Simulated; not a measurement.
Geometry relaxation, with input and output: Zn16CuO16 (part 1 of 4)

The run: geometry relaxation of Zn16CuO16 (defect cell, 33 atoms in the cell). Method and program: DFT PBE, scalar-relativistic, plane waves, PAW, spin-polarised.

The structure derives from a Materials Project entry. It belongs to a series of runs on one base structure; here: Cu interstitial, charge +0, atoms relaxed at the host's cell.

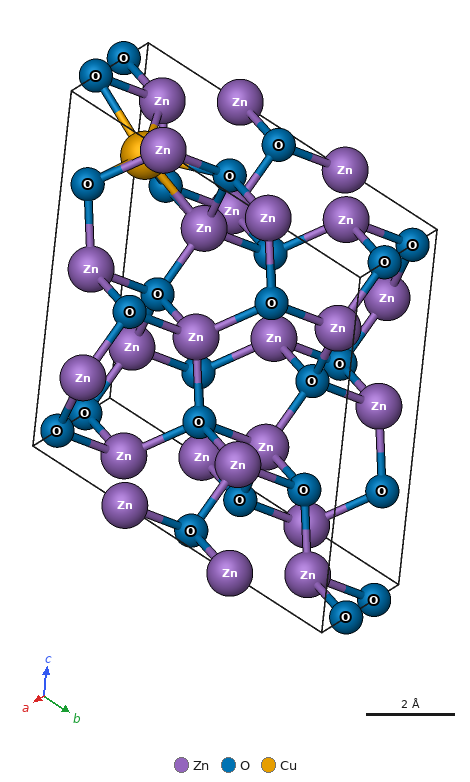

Fig. 1: The input geometry (ball-and-stick view of the cell of the calculation, seen slightly off an axis). An atom can appear more than once, as a periodic image. Near neighbours in the periodic cell (some may lie outside the picture): Zn has 4 O at 1.97 to 2.04 Å; Zn has 1 Cu at 2.21 Å and 4 O at 1.97 to 2.04 Å; O has 4 Zn at 1.97 to 2.04 Å; O has 1 Cu at 2.21 Å and 4 Zn at 1.97 to 2.04 Å; Cu has 4 O at 2.21 Å and 4 Zn at 2.21 Å.

## Input
```yaml
crystal:
  lattice:
    - [-5.6084659105, -5.6084659105, 0.0]
    - [-5.6084659105, 5.6084659105, 0.0]
    - [5.6084659105, 0.0, -6.5582403638]
  atoms:
    - { symbol: Zn, position: [0.4433228529, 0.625, 0.25] }
    - { symbol: Zn, position: [0.1933228529, 0.375, 0.75] }
    - { symbol: Zn, position: [0.9433228529, 0.125, 0.25] }
    - { symbol: Zn, position: [0.6933228529, 0.875, 0.75] }
    - { symbol: Zn, position: [0.8066771471, 0.625, 0.25] }
    - { symbol: Zn, position: [0.5566771471, 0.375, 0.75] }
    - { symbol: Zn, position: [0.3066771471, 0.125, 0.25] }
    - { symbol: Zn, position: [0.0566771471, 0.875, 0.75] }
    - { symbol: Zn, position: [0.25, 0.5683228529, 0.5] }
    - { symbol: Zn, position: [0.0, 0.3183228529, 0.0] }
    - { symbol: Zn, position: [0.75, 0.0683228529, 0.5] }
    - { symbol: Zn, position: [0.5, 0.8183228529, 0.0] }
    - { symbol: Zn, position: [0.25, 0.9316771471, 0.5] }
    - { symbol: Zn, position: [0.0, 0.6816771471, 0.0] }
    - { symbol: Zn, position: [0.75, 0.4316771471, 0.5] }
    - { symbol: Zn, position: [0.5, 0.1816771471, 0.0] }
    - { symbol: O, position: [0.125, 0.3065718545, 0.25] }
    - { symbol: O, position: [0.875, 0.0565718545, 0.75] }
    - { symbol: O, position: [0.625, 0.8065718545, 0.25] }
    - { symbol: O, position: [0.375, 0.5565718545, 0.75] }
    - { symbol: O, position: [0.125, 0.9434281455, 0.25] }
    - { symbol: O, position: [0.875, 0.6934281455, 0.75] }
    - { symbol: O, position: [0.625, 0.4434281455, 0.25] }
    - { symbol: O, position: [0.375, 0.1934281455, 0.75] }
    - { symbol: O, position: [0.0684281455, 0.75, 0.5] }
    - { symbol: O, position: [0.8184281455, 0.5, 0.0] }
    - { symbol: O, position: [0.5684281455, 0.25, 0.5] }
    - { symbol: O, position: [0.3184281455, 0.0, 0.0] }
    - { symbol: O, position: [0.4315718545, 0.75, 0.5] }
    - { symbol: O, position: [0.1815718545, 0.5, 0.0] }
    - { symbol: O, position: [0.9315718545, 0.25, 0.5] }
    - { symbol: O, position: [0.6815718545, 0.0, 0.0] }
    - { symbol: Cu, position: [0.6875, 0.1875, 0.875], spin: 2.0 }
  host:
    lattice:
      - [5.6084659105, 0.0, 0.0]
      - [0.0, 5.6084659105, 0.0]
      - [0.0, 0.0, 3.2791201819]
    atoms:
      - { symbol: Zn, position: [0.1816771471, 0.1816771471, 0.5] }
      - { symbol: Zn, position: [0.8183228529, 0.8183228529, 0.5] }
      - { symbol: Zn, position: [0.6816771471, 0.3183228529, 0.0] }
      - { symbol: Zn, position: [0.3183228529, 0.6816771471, 0.0] }
      - { symbol: O, position: [0.8184281455, 0.1815718545, 0.5] }
      - { symbol: O, position: [0.1815718545, 0.8184281455, 0.5] }
      - { symbol: O, position: [0.6815718545, 0.6815718545, 0.0] }
      - { symbol: O, position: [0.3184281455, 0.3184281455, 0.0] }
basis:
  ecutwfc: 420
  xc_grid: 2
kpoints:
  mp_grid: { grid: [2, 2, 2], shift: [0.0, 0.0, 0.0] }
hamiltonian:
  xc: pbe
scf:
  occupations: { method: gaussian, width: 0.01 }
output:
  forces: true
  stress: false
  eigenvalues: true
  populations: true
  charged_corrections:
    defect_position: [0.6875, 0.1875, 0.875]
    epsilon: [[10.5734, 0.0, 0.0], [0.0, 10.5734, 0.0], [0.0, 0.0, 9.4013]]
  write_density: true
  write_potential: true
  elf: true
  volumetric_format: npy
magnetization:
  spin_polarized: true
relax:
  adjacent_minimum: "off"
  f_tol: 0.025
  max_steps: 45
```

Machine: 4 threads of Intel Xeon (Granite Rapids), 32 GiB of memory available, shared host.

Command:
```bash
dft run input.yaml --threads 4 --pin off --max-ram 10240MiB --backend cpu --events-out ev --progress --plain --runs-dir out
```

## Output
```
Engine: dft, x86_64-unknown-linux-gnu
Pseudopotentials: kind: paw
Pseudopotential: Zn, paw, valence charge 12, recommended cutoff 420 eV (normal), Zn.paw
Pseudopotential: O, paw, valence charge 6, recommended cutoff 420 eV (normal), O.paw
Pseudopotential: Cu, paw, valence charge 19, recommended cutoff 420 eV (normal), Cu.paw
Functional definition: PBE
  parameter kappa = 0.804
  parameter beta = 0.06672455060314922
  exchange = pbe_x(kappa = kappa, mu = beta*pi^2/3)
  correlation = pbe_c(beta = beta)
Crystal: 33 atoms, lattice volume = 412.577 Å³
Basis set: ecut = 420 eV, 8089 PW (Γ), exchange–correlation on 108×108×120 points (8 copies of the dense FFT grid, shifted against one another)
Bands: 188, of which v1, the nominal top of the filled ones, is band 154 counted from 1 (153 counted from 0)
Symmetry: 4 space group operations
Space group: I-4 (ITA 82), of the structure as read, at distance tolerance 7.4e-5 Å
Magnetic group: BNS 82.39 (UNI 699), of the structure as read, at distance tolerance 7.4e-5 Å
k-points: 4 of 8
Non-local potential: Zn, projectors of the file, l = 0: 2, l = 1: 2, l = 2: 3, l = 3: 1
Non-local potential: O, projectors of the file, l = 0: 2, l = 1: 2, l = 2: 1
Non-local potential: Cu, projectors of the file, l = 0: 3, l = 1: 2, l = 2: 3, l = 3: 1
PAW form: soft (Blöchl's): semilocal exchange-correlation on the pseudo side does not see the compensation charge
PAW one-centre angular grid: Zn, 590 points (default); XC on 64 Gauss nodes
PAW one-centre angular grid: O, 110 points (default); XC on 64 Gauss nodes
PAW one-centre angular grid: Cu, 590 points (default); XC on 64 Gauss nodes
Initial density: superposition of atomic densities (chi_scale 0.1, normalization cell, long waves kept (reshape's long-wave potential 0.24 eV rms))
Starting moments: Σ|m| = 2 μB on 1 of 33 sites
Initial wavefunctions: pseudopotential atomic-orbital guess
Functional: x = pbe(κ = 0.804, μ = 0.2195149727645171), c = pbe(β = 0.06672455060314922)
SCF iter   1: F=—  HF=-68817.258470 eV  |F-HF|=—  |Δ(HF+E_count)|=         —  Δρ=7.43e-2 (↑5.78e-2 ↓7.43e-2)  dr2=2.46e1  dr2_m=7.82e0  M=0.500 μB ∫|m|=0.512 μB  β_m=0.30  ethr=3.10e-3  ⟨swp⟩=5.6  Hψ=5440  notcnv=0  defer=29
preconditioner: auto → Resta (q_TF=auto, 2.597 Å⁻¹)  ε∞=6.5  [insulator: Δε(μ)=0.069 eV  Ē_g=13.525 eV  σ=0.010 eV  W_gap=0.75  n_scr=128 (ndim 8)  ℏωp=31.6 eV  f_vac=0.016  D(μ)=22.47/eV (n_scr^D=202)  ε∞_Penn≈6.5]
spin=Collinear: Resta preconditioning applied to the charge; magnetization (m = ρ↑ − ρ↓) channel mixes plain (no charge-response kernel on spin).
SCF iter   2: F=—  HF=-68812.034445 eV  |F-HF|=—  |Δ(HF+E_count)|=    5.22e0  Δρ=4.18e-2 (↑3.98e-2 ↓4.18e-2)  dr2=7.85e0  dr2_m=3.90e0  M=0.498 μB ∫|m|=0.511 μB  β_m=0.30  ethr=3.10e-3  ⟨swp⟩=2.0  Hψ=2842  notcnv=0  defer=238
SCF iter   3: F=—  HF=-68810.166724 eV  |F-HF|=—  |Δ(HF+E_count)|=    1.87e0  Δρ=2.49e-2 (↑2.49e-2 ↓2.42e-2)  dr2=1.29e0  dr2_m=2.06e0  M=0.251 μB ∫|m|=0.277 μB  β_m=0.30  ethr=2.56e-3  ⟨swp⟩=3.0  Hψ=2845  notcnv=0  defer=232
SCF iter   4: F=—  HF=-68809.791027 eV  |F-HF|=—  |Δ(HF+E_count)|=   3.76e-1  Δρ=1.85e-2 (↑1.85e-2 ↓1.59e-2)  dr2=1.79e-1  dr2_m=1.07e0  M=0.250 μB ∫|m|=0.270 μB  β_m=0.30  ethr=4.20e-4  ⟨swp⟩=2.9  Hψ=2405  notcnv=0  defer=232
SCF iter   5: F=—  HF=-68809.947342 eV  |F-HF|=—  |Δ(HF+E_count)|=   1.56e-1  Δρ=1.35e-2 (↑1.35e-2 ↓1.18e-2)  dr2=7.71e-2  dr2_m=5.72e-1  M=0.250 μB ∫|m|=0.264 μB  β_m=0.30  ethr=5.84e-5  ⟨swp⟩=2.0  Hψ=2848  notcnv=0  defer=232
SCF iter   6: F=—  HF=-68810.001230 eV  |F-HF|=—  |Δ(HF+E_count)|=   5.39e-2  Δρ=9.31e-3 (↑8.78e-3 ↓9.31e-3)  dr2=4.66e-3  dr2_m=3.08e-1  M=0.250 μB ∫|m|=0.260 μB  β_m=0.30  ethr=2.51e-5  ⟨swp⟩=2.8  Hψ=2474  notcnv=0  defer=232
SCF iter   7: F=—  HF=-68810.020604 eV  |F-HF|=—  |Δ(HF+E_count)|=   1.94e-2  Δρ=6.99e-3 (↑6.31e-3 ↓6.99e-3)  dr2=2.57e-3  dr2_m=1.66e-1  M=0.250 μB ∫|m|=0.258 μB  β_m=0.30  ethr=1.52e-6  ⟨swp⟩=2.0  Hψ=2768  notcnv=0  defer=232
Mixer restart at iter 7: flushing history
spin-set hold released at iteration 7 (site moments contracting): the magnetisation degrees of freedom join the quasi-Newton model from the next iteration; the mixer history was flushed
SCF iter   8: F=—  HF=-68810.033044 eV  |F-HF|=—  |Δ(HF+E_count)|=   1.24e-2  Δρ=5.15e-3 (↑4.63e-3 ↓5.15e-3)  dr2=1.52e-3  dr2_m=9.00e-2  M=0.250 μB ∫|m|=0.256 μB  β_m=0.65  ethr=8.37e-7  ⟨swp⟩=2.0  Hψ=2528  notcnv=0  defer=232
SCF iter   9: F=—  HF=-68810.049530 eV  |F-HF|=—  |Δ(HF+E_count)|=   1.65e-2  Δρ=2.95e-4 (↑2.59e-4 ↓2.95e-4)  dr2=8.08e-4  dr2_m=1.90e-5  M=0.250 μB ∫|m|=0.255 μB  β_m=0.69  ethr=4.94e-7  ⟨swp⟩=2.4  Hψ=2550  notcnv=0  defer=232
SCF iter  10: F=—  HF=-68810.049701 eV  |F-HF|=—  |Δ(HF+E_count)|=   1.71e-4  Δρ=2.44e-4 (↑2.44e-4 ↓2.13e-4)  dr2=4.77e-4  dr2_m=4.20e-6  M=0.250 μB ∫|m|=0.256 μB  β_m=0.58  ethr=2.63e-7  ⟨swp⟩=2.0  Hψ=2763  notcnv=0  defer=232
SCF iter  11: F=—  HF=-68810.049570 eV  |F-HF|=—  |Δ(HF+E_count)|=   1.32e-4  Δρ=7.23e-5 (↑5.64e-5 ↓7.23e-5)  dr2=6.17e-5  dr2_m=2.08e-6  M=0.250 μB ∫|m|=0.257 μB  β_m=0.60  ethr=1.56e-7  ⟨swp⟩=2.0  Hψ=2516  notcnv=0  defer=232
SCF iter  12: F=—  HF=-68810.049589 eV  |F-HF|=—  |Δ(HF+E_count)|=   1.95e-5  Δρ=5.29e-5 (↑5.29e-5 ↓4.28e-5)  dr2=3.18e-5  dr2_m=4.85e-7  M=0.250 μB ∫|m|=0.257 μB  β_m=0.58  ethr=2.01e-8  ⟨swp⟩=2.0  Hψ=2500  notcnv=0  defer=232
SCF iter  13: F=—  HF=-68810.049597 eV  |F-HF|=—  |Δ(HF+E_count)|=   7.76e-6  Δρ=2.37e-5 (↑2.37e-5 ↓1.89e-5)  dr2=7.15e-6  dr2_m=9.34e-8  M=0.250 μB ∫|m|=0.257 μB  β_m=0.79  ethr=5.09e-9  ⟨swp⟩=15.2  Hψ=14084  notcnv=0
SCF iter  14: F=-68810.049603 eV  HF=-68810.049603 eV  |F-HF|=9.04e-8  |Δ(HF+E_count)|=   6.31e-6  Δρ=1.05e-5 (↑1.05e-5 ↓1.03e-5)  dr2=1.53e-6  dr2_m=1.31e-9  M=0.250 μB ∫|m|=0.257 μB  ethr=2.33e-9  ⟨swp⟩=9.2  Hψ=11338  notcnv=0
SCF 1 converged in 14 iterations: F = -68810.049603 eV  dr2 = 1.53e-6
  greatest PAW one-centre occupation: 1.000 electrons in one spin orbital (limit 2), on the Cu atom at site 32 (counted from 0), in its partial waves of l = 0
relax step   1: F+E_penalty+E_count = -68810.04960319 eV  Δ(F+E_penalty+E_count) = +0.000e0 eV  max|allowed force component| = 1.851e0 eV/Å  Δτ_max = 0.0000 Å  (14 SCF iters, dr2 threshold 1.56e-5 eV, accepted)
Initial density: handed on by an earlier stage of this run
Starting moments: Σ|m| = 2 μB on 1 of 33 sites; this step starts from the density that it was given
Initial wavefunctions: those handed on with the density
iter 1 solved again at ethr=3.50e-5 eV; its pass at ethr=3.10e-3 eV (dr2=1.08e-1 eV) is discarded
SCF iter   1: F=—  HF=-68810.631253 eV  |F-HF|=—  |Δ(HF+E_count)|=         —  Δρ=3.53e-3 (↑3.52e-3 ↓3.53e-3)  dr2=1.07e-1  dr2_m=1.85e-5  M=0.250 μB ∫|m|=0.258 μB  β_m=0.30  ethr=3.50e-5  ⟨swp⟩=2.0  Hψ=5012  notcnv=0  defer=231
preconditioner: auto → Resta (q_TF=auto, 2.597 Å⁻¹)  ε∞=7.6  [insulator: Δε(μ)=0.080 eV  Ē_g=12.323 eV  σ=0.010 eV  W_gap=0.50  n_scr=128 (ndim 8)  ℏωp=31.6 eV  f_vac=0.070  D(μ)=28.21/eV (n_scr^D=298)  ε∞_Penn≈7.6]
spin=Collinear: Resta preconditioning applied to the charge; magnetization (m = ρ↑ − ρ↓) channel mixes plain (no charge-response kernel on spin).
SCF iter   2: F=—  HF=-68810.606752 eV  |F-HF|=—  |Δ(HF+E_count)|=   2.45e-2  Δρ=2.39e-3 (↑2.38e-3 ↓2.39e-3)  dr2=4.82e-2  dr2_m=7.99e-6  M=0.250 μB ∫|m|=0.258 μB  β_m=0.58  ethr=3.48e-5  ⟨swp⟩=2.0  Hψ=1318  notcnv=0  defer=231
SCF iter   3: F=—  HF=-68810.588592 eV  |F-HF|=—  |Δ(HF+E_count)|=   1.82e-2  Δρ=5.04e-4 (↑4.97e-4 ↓5.04e-4)  dr2=2.74e-3  dr2_m=1.74e-7  M=0.250 μB ∫|m|=0.257 μB  β_m=0.52  ethr=1.57e-5  ⟨swp⟩=2.2  Hψ=2390  notcnv=0  defer=231
SCF iter   4: F=—  HF=-68810.588162 eV  |F-HF|=—  |Δ(HF+E_count)|=   4.29e-4  Δρ=1.89e-4 (↑1.89e-4 ↓1.86e-4)  dr2=4.11e-4  dr2_m=6.95e-8  M=0.250 μB ∫|m|=0.257 μB  β_m=0.63  ethr=8.92e-7  ⟨swp⟩=2.0  Hψ=2606  notcnv=0  defer=231
SCF iter   5: F=—  HF=-68810.588442 eV  |F-HF|=—  |Δ(HF+E_count)|=   2.80e-4  Δρ=2.02e-4 (↑2.00e-4 ↓2.02e-4)  dr2=5.07e-4  dr2_m=1.51e-8  M=0.250 μB ∫|m|=0.257 μB  β_m=0.54  ethr=1.34e-7  ⟨swp⟩=2.0  Hψ=2529  notcnv=0  defer=231
SCF iter   6: F=-68810.588358 eV  HF=-68810.588362 eV  |F-HF|=3.35e-6  |Δ(HF+E_count)|=   8.03e-5  Δρ=3.36e-5 (↑3.35e-5 ↓3.36e-5)  dr2=3.25e-5  dr2_m=1.24e-9  M=0.250 μB ∫|m|=0.257 μB  ethr=3.26e-8  ⟨swp⟩=13.4  Hψ=13668  notcnv=0
SCF 2 converged in 6 iterations: F = -68810.588358 eV  dr2 = 3.25e-5
[... from here on the iterations of each SCF are left out, up to the last one ...]
relax step   2: F+E_penalty+E_count = -68810.58835828 eV  Δ(F+E_penalty+E_count) = -5.388e-1 eV  max|allowed force component| = 1.123e0 eV/Å  Δτ_max = 0.0675 Å  (6 SCF iters, dr2 threshold 1.00e-4 eV, accepted)
preconditioner: auto → Resta (q_TF=auto, 2.597 Å⁻¹)  ε∞=7.6  [insulator: Δε(μ)=0.079 eV  Ē_g=12.325 eV  σ=0.010 eV  W_gap=0.50  n_scr=128 (ndim 8)  ℏωp=31.6 eV  f_vac=0.063  D(μ)=28.25/eV (n_scr^D=298)  ε∞_Penn≈7.6]
spin=Collinear: Resta preconditioning applied to the charge; magnetization (m = ρ↑ − ρ↓) channel mixes plain (no charge-response kernel on spin).
SCF 3 converged in 7 iterations: F = -68810.989849 eV  dr2 = 2.94e-5
relax step   3: F+E_penalty+E_count = -68810.98984929 eV  Δ(F+E_penalty+E_count) = -4.015e-1 eV  max|allowed force component| = 1.745e-1 eV/Å  Δτ_max = 0.2000 Å  (7 SCF iters, dr2 threshold 7.88e-5 eV, accepted)
preconditioner: auto → Resta (q_TF=auto, 2.597 Å⁻¹)  ε∞=7.6  [insulator: Δε(μ)=0.071 eV  Ē_g=12.280 eV  σ=0.010 eV  W_gap=0.50  n_scr=128 (ndim 8)  ℏωp=31.6 eV  f_vac=0.061  D(μ)=28.27/eV (n_scr^D=298)  ε∞_Penn≈7.6]
spin=Collinear: Resta preconditioning applied to the charge; magnetization (m = ρ↑ − ρ↓) channel mixes plain (no charge-response kernel on spin).
SCF 4 converged in 9 iterations: F = -68810.946032 eV  dr2 = 5.60e-7
relax step   4: F+E_penalty+E_count = -68810.94603235 eV  Δ(F+E_penalty+E_count) = +4.382e-2 eV  max|allowed force component| = 2.254e-1 eV/Å  Δτ_max = 0.1095 Å  (9 SCF iters, dr2 threshold 1.90e-6 eV, rejected (line search))
SCF iter   1: F=—  HF=-68811.080828 eV  |F-HF|=—  |Δ(HF+E_count)|=         —  Δρ=4.09e-3 (↑4.06e-3 ↓4.09e-3)  dr2=1.16e-1  dr2_m=2.73e-5  M=0.250 μB ∫|m|=0.254 μB  β_m=0.30  ethr=4.50e-4  ⟨swp⟩=4.0  Hψ=3564  notcnv=0  defer=218
preconditioner: auto → Resta (q_TF=auto, 2.597 Å⁻¹)  ε∞=7.6  [insulator: Δε(μ)=0.082 eV  Ē_g=12.284 eV  σ=0.010 eV  W_gap=0.50  n_scr=128 (ndim 8)  ℏωp=31.6 eV  f_vac=0.063  D(μ)=28.26/eV (n_scr^D=298)  ε∞_Penn≈7.6]
spin=Collinear: Resta preconditioning applied to the charge; magnetization (m = ρ↑ − ρ↓) channel mixes plain (no charge-response kernel on spin).
SCF iter   2: F=—  HF=-68811.053265 eV  |F-HF|=—  |Δ(HF+E_count)|=   2.76e-2  Δρ=2.83e-3 (↑2.81e-3 ↓2.83e-3)  dr2=5.54e-2  dr2_m=1.51e-5  M=0.250 μB ∫|m|=0.254 μB  β_m=0.61  ethr=3.79e-5  ⟨swp⟩=2.0  Hψ=1784  notcnv=0  defer=228
SCF iter   3: F=—  HF=-68811.033862 eV  |F-HF|=—  |Δ(HF+E_count)|=   1.94e-2  Δρ=5.86e-4 (↑5.78e-4 ↓5.86e-4)  dr2=3.51e-3  dr2_m=5.24e-7  M=0.250 μB ∫|m|=0.254 μB  β_m=0.54  ethr=1.81e-5  ⟨swp⟩=2.2  Hψ=2394  notcnv=0  defer=228
SCF iter   4: F=—  HF=-68811.033315 eV  |F-HF|=—  |Δ(HF+E_count)|=   5.47e-4  Δρ=2.81e-4 (↑2.75e-4 ↓2.81e-4)  dr2=8.36e-4  dr2_m=2.82e-7  M=0.250 μB ∫|m|=0.254 μB  β_m=0.59  ethr=1.14e-6  ⟨swp⟩=2.0  Hψ=2552  notcnv=0  defer=228
SCF iter   5: F=—  HF=-68811.033490 eV  |F-HF|=—  |Δ(HF+E_count)|=   1.75e-4  Δρ=1.44e-4 (↑1.44e-4 ↓1.44e-4)  dr2=2.72e-4  dr2_m=7.12e-8  M=0.250 μB ∫|m|=0.254 μB  β_m=0.55  ethr=2.72e-7  ⟨swp⟩=2.0  Hψ=2524  notcnv=0  defer=228
SCF iter   6: F=—  HF=-68811.033478 eV  |F-HF|=—  |Δ(HF+E_count)|=   1.13e-5  Δρ=3.54e-5 (↑3.53e-5 ↓3.54e-5)  dr2=2.69e-5  dr2_m=1.21e-8  M=0.250 μB ∫|m|=0.254 μB  β_m=0.63  ethr=8.85e-8  ⟨swp⟩=2.0  Hψ=2496  notcnv=0  defer=228
SCF iter   7: F=—  HF=-68811.033706 eV  |F-HF|=—  |Δ(HF+E_count)|=   2.28e-4  Δρ=1.90e-5 (↑1.89e-5 ↓1.90e-5)  dr2=6.85e-6  dr2_m=2.15e-9  M=0.250 μB ∫|m|=0.254 μB  β_m=0.70  ethr=8.76e-9  ⟨swp⟩=2.0  Hψ=2358  notcnv=0  defer=228
SCF iter   8: F=—  HF=-68811.033708 eV  |F-HF|=—  |Δ(HF+E_count)|=   1.98e-6  Δρ=1.01e-5 (↑1.01e-5 ↓1.00e-5)  dr2=1.85e-6  dr2_m=2.24e-10  M=0.250 μB ∫|m|=0.254 μB  β_m=0.68  ethr=2.23e-9  ⟨swp⟩=2.0  Hψ=2450  notcnv=0  defer=228
SCF iter   9: F=—  HF=-68811.033709 eV  |F-HF|=—  |Δ(HF+E_count)|=   3.47e-7  Δρ=3.27e-6 (↑3.27e-6 ↓3.25e-6)  dr2=2.21e-7  dr2_m=3.59e-11  M=0.250 μB ∫|m|=0.254 μB  β_m=0.75  ethr=6.01e-10  ⟨swp⟩=2.0  Hψ=2355  notcnv=0  defer=228
SCF iter  10: F=-68811.033709 eV  HF=-68811.033709 eV  |F-HF|=2.55e-9  |Δ(HF+E_count)|=   7.48e-8  Δρ=1.91e-6 (↑1.90e-6 ↓1.91e-6)  dr2=7.60e-8  dr2_m=1.02e-11  M=0.250 μB ∫|m|=0.254 μB  ethr=3.26e-11  ⟨swp⟩=13.0  Hψ=10190  notcnv=0
SCF 5 converged in 10 iterations: F = -68811.033709 eV  dr2 = 7.60e-8
relax step   5: F+E_penalty+E_count = -68811.03370860 eV  Δ(F+E_penalty+E_count) = -4.386e-2 eV  max|allowed force component| = 8.730e-3 eV/Å  Δτ_max = 0.0481 Å  (10 SCF iters, accepted)
```

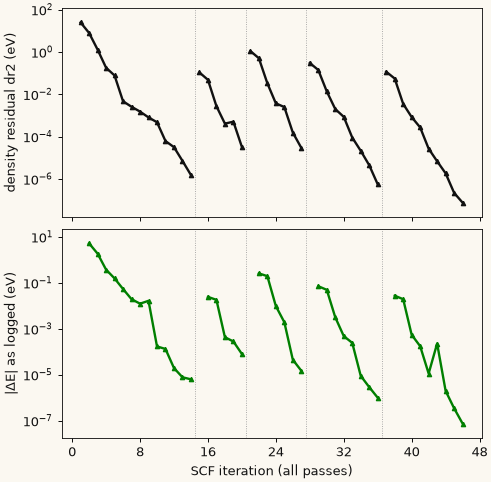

Fig. 2: Convergence of the self-consistent field: density residual dr2 and size of the energy change against the SCF iteration. The dotted lines part the SCF passes of the relaxation: geometry steps, rejected trials and re-solves on a re-selected basis. The 5 passes take 6 to 14 iterations each, 46 in all.

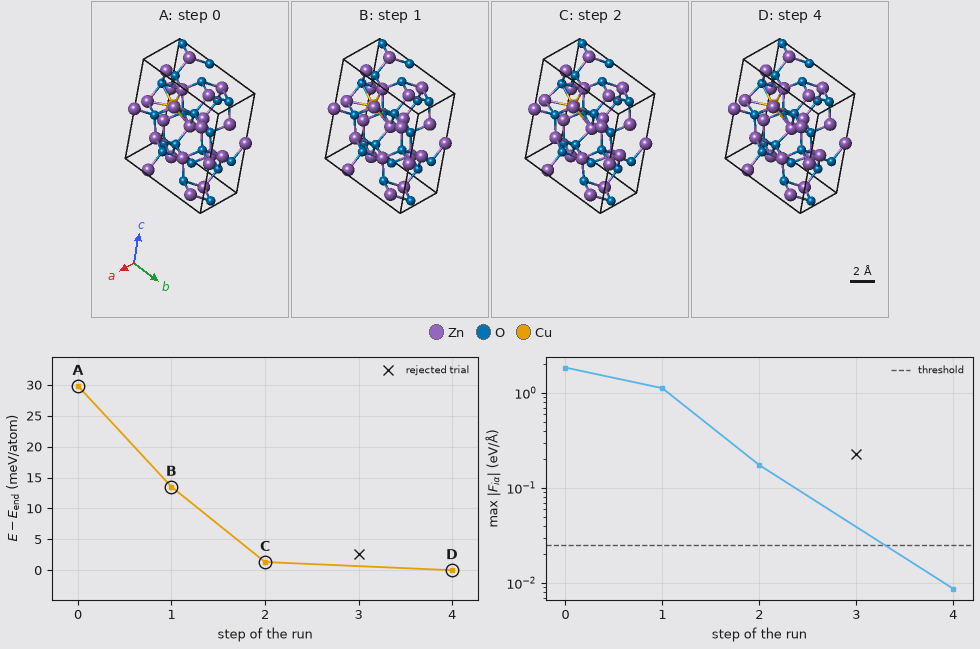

Fig. 3: Frames of the relaxation (ball-and-stick view of the cell of the calculation (origin shifted), seen slightly off an axis) above the curves, on which the letters mark them (the first geometry is step 0 here and step 1 in the log).

Time and hardware: the PBE relaxation behind this (33 atoms in its input) took 55 s of wall time on 4 threads of Intel Xeon 6975P-C (Granite Rapids). The machine was shared, so the time is rough. The program was a development build.
